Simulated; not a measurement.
## A series of single points on AlGaN₂

System: AlGaN₂ (4 atoms in the cell).
Method: DFT PBE, scalar-relativistic, plane waves, PAW, no spin polarisation.

The 6 runs differ only in the geometry, by a strain of the cell at fixed fractional positions. Against run 3, the strain is εzz = η. The structure derives from a Materials Project entry.

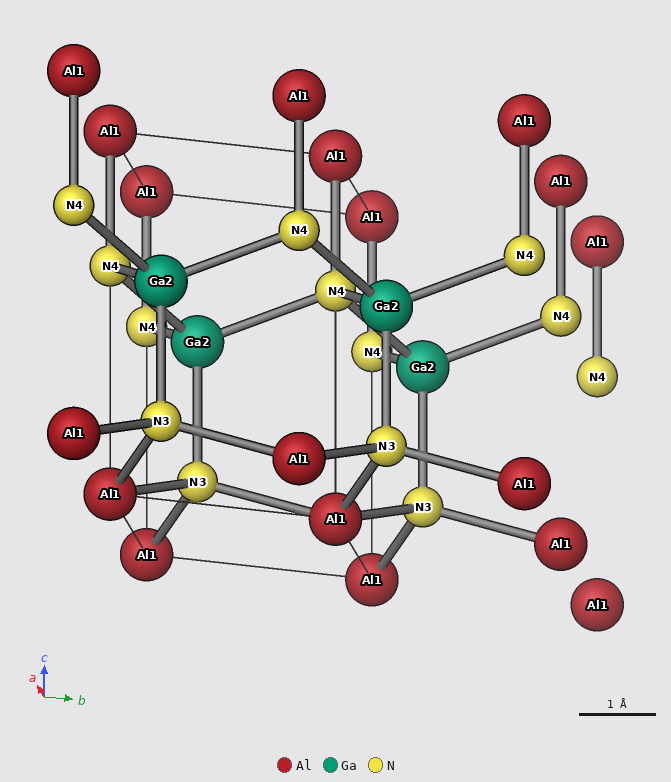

Figure 1. The structure of run 3 (ball-and-stick view of the cell of the calculation, repeated 2 × 2 × 1, seen at an oblique angle; atoms are numbered from 1 in the order of the input).

## Input of run 3
```yaml
crystal:
  lattice:
    - [3.1721314644, -0.0845373035, 0.0]
    - [-1.6592771846, 2.7894150841, 0.0]
    - [0.0, 0.0, 4.9540146511]
  atoms:
    - { symbol: Al, position: [0.0, 0.0, 0.9992699355] }
    - { symbol: Ga, position: [0.6666666667, 0.3333333333, 0.4972431078] }
    - { symbol: "N", position: [0.6666666667, 0.3333333333, 0.1117038913] }
    - { symbol: "N", position: [0.0, 0.0, 0.6281830753] }
basis:
  ecutwfc: 520.0
kpoints:
  mp_grid: { grid: [12, 12, 6] }
hamiltonian:
  xc: pbe
scf:
  occupations: { method: gaussian, width: 0.05 }
output:
  forces: true
  stress: true
  eigenvalues: true
```

Command:
```bash
dft run input.yaml --threads 1 --pin off --max-ram 2048MiB --backend cpu --events-out ev --progress --plain --runs-dir out
```

Run 2 differs from it as follows:
```diff
-    - [0.0, 0.0, 4.9540146511]
+    - [0.0, 0.0, 4.7657898652]
```

## Results, with one run withheld

```csv
run,strain parameter η (%),"free energy per atom, from the lowest run given (meV)",pressure (GPa),gap on the mesh (eV)
1,−7.6093,247.73,32.00,3.36
2,−3.7994,?,?,?
3,0.0000,22.29,8.15,2.88
4,3.8098,0.00,0.45,2.54
5,7.6196,17.78,−5.29,2.16
6,15.2289,132.74,−12.62,1.34
```

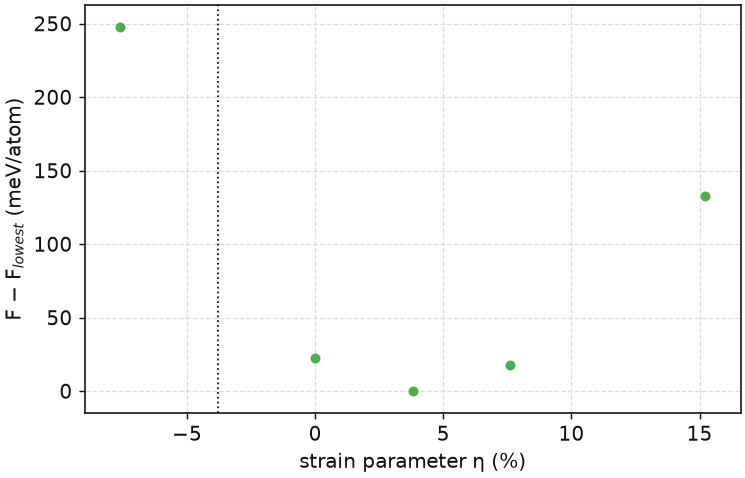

Figure 2. Free energy per atom of the runs given; the dotted line marks run 2.

Fit the runs given and predict run 2.

A cubic polynomial in the coordinate, fitted to the 5 runs given, misses them by at most 0.78 meV per atom. With x = η − 3.8098, it reads F = −0.78199 − 0.03538 x + 1.4645 x² − 0.038342 x³ (meV per atom). At run 2 it gives 101.17 meV per atom, and the run itself gives 98.53. The fit has its minimum at η = 3.8219 %. So low a polynomial doesn't follow these energies more closely. The gap on the mesh goes, without turning, from 3.36 eV in run 1 to 1.34 eV in run 6; run 2 has 3.16 eV. These are gaps of this functional on this mesh, which can miss the band edges; they aren't the measured gap.

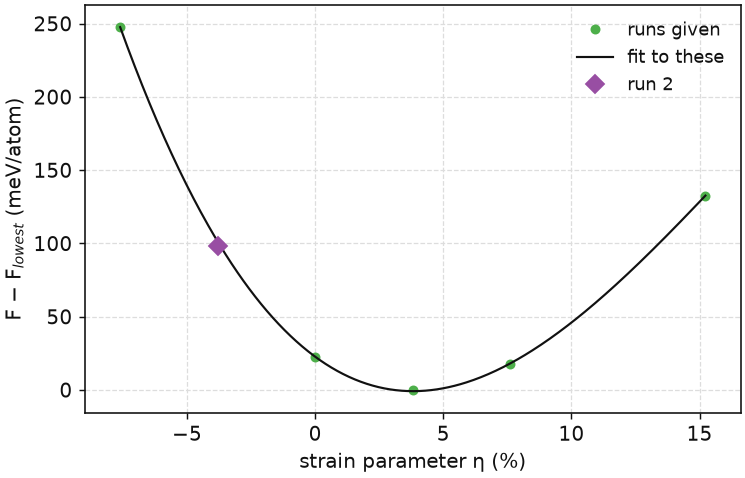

Figure 3. The fit and the withheld run.

## Output, shortened to warnings, some set-up lines, iterations and results (run 2)
```
Basis set: ecut = 520 eV, 1115 PW (Γ), exchange–correlation on 48×50×72 points (8 copies of the dense FFT grid, shifted against one another)
Symmetry: 1 space group operations
k-points: 436 of 864 (time reversal used)
Initial density: superposition of atomic densities (neutral atoms: chi_scale 0, normalization atom), corrected by the library's trained network
[...]
SCF iter   1: F=—  HF=-5091.691676 eV  |F-HF|=—  |Δ(HF+E_count)|=         —  Δρ=2.10e-3  dr2=2.58e-3  ethr=1.77e-3  ⟨swp⟩=5.2  Hψ=37437  notcnv=0
SCF iter   2: F=—  HF=-5091.691273 eV  |F-HF|=—  |Δ(HF+E_count)|=   4.03e-4  Δρ=9.59e-4  dr2=3.75e-4  ethr=9.92e-6  ⟨swp⟩=2.5  Hψ=16146  notcnv=0
SCF iter   3: F=—  HF=-5091.691261 eV  |F-HF|=—  |Δ(HF+E_count)|=   1.21e-5  Δρ=2.80e-4  dr2=4.32e-5  ethr=1.44e-6  ⟨swp⟩=2.0  Hψ=12503  notcnv=0
SCF iter   4: F=—  HF=-5091.691144 eV  |F-HF|=—  |Δ(HF+E_count)|=   1.17e-4  Δρ=1.08e-4  dr2=1.62e-6  ethr=1.66e-7  ⟨swp⟩=2.0  Hψ=12763  notcnv=0
SCF iter   5: F=—  HF=-5091.691145 eV  |F-HF|=—  |Δ(HF+E_count)|=   1.77e-6  Δρ=2.51e-5  dr2=1.48e-7  ethr=6.25e-9  ⟨swp⟩=2.0  Hψ=12538  notcnv=0
SCF iter   6: F=-5091.691146 eV  HF=-5091.691146 eV  |F-HF|=6.07e-10  |Δ(HF+E_count)|=   3.95e-8  Δρ=5.57e-6  dr2=7.18e-9  ethr=3.85e-10  ⟨swp⟩=5.0  Hψ=35055  notcnv=0
SCF 1 converged in 6 iterations: F = -5091.691146 eV  dr2 = 7.18e-9
SCF converged after 6 iterations
Free energy (F): -5091.691146 eV
Harris-Foulkes:  -5091.691146 eV  (|F-HF|=6.07e-10)
Internal energy: -5091.691146 eV  (E = F + TS)
E sigma→0 (E₀):  -5091.691146 eV
Fermi energy:    10.873109 eV
--- Per-component energies (eV) ---
  E_band       = 18.085060
  E_kinetic    = 411.541076
  E_local      = -2491.058903  (includes V_loc(G=0)·N_el)
  E_nonlocal   = 531.397917
  E_hartree    = 1135.901484
  E_xc         = -232.241538
  E_vxc        = -244.220420  (∫ρ·V_xc dr)
  E_paw        = -2716.219487  (= ΣΔE_a)
  E_vpaw       = -461.379396  (= ΣTr[D̂ρ^β])
  E_aug_tail   = 0.000007  (compensation charges beyond the density's cutoff)
  E_ewald      = -1731.011703
  E_smearing   = -0.000000  (= −TS)
  E_closure    = 0.000000  (closes the sum)
  Σ components = -5091.691146   (vs F -5091.691146, Δ=0.00e0)
--- Forces (eV/Å), atoms counted from 1 ---
  atom   1  Al    -0.44060072    -0.05180380     1.49500850
  atom   2  Ga     0.52047861     0.04537634     1.31335085
  atom   3  N      0.53512443     0.05217368    -1.30256461
  atom   4  N     -0.61501648    -0.04574574    -1.50576191
  max |Σ_I F_I| component: 3.28e-5 eV/Å
--- Stress (GPa, compression-positive) ---
        6.301603       8.969361      -0.205366
        8.969362       6.248410      -0.016283
       -0.205382      -0.016286      42.595636
  P = ⅓ Tr σ = 18.3819 GPa (183.819 kbar)
```

Timing: 6 timed runs behind this (PBE single point; inputs of 4 atoms) took 39 to 46 s of wall time each (median 42 s), on one thread of Arm Neoverse V1. The hosts were shared, and the program was a development build.
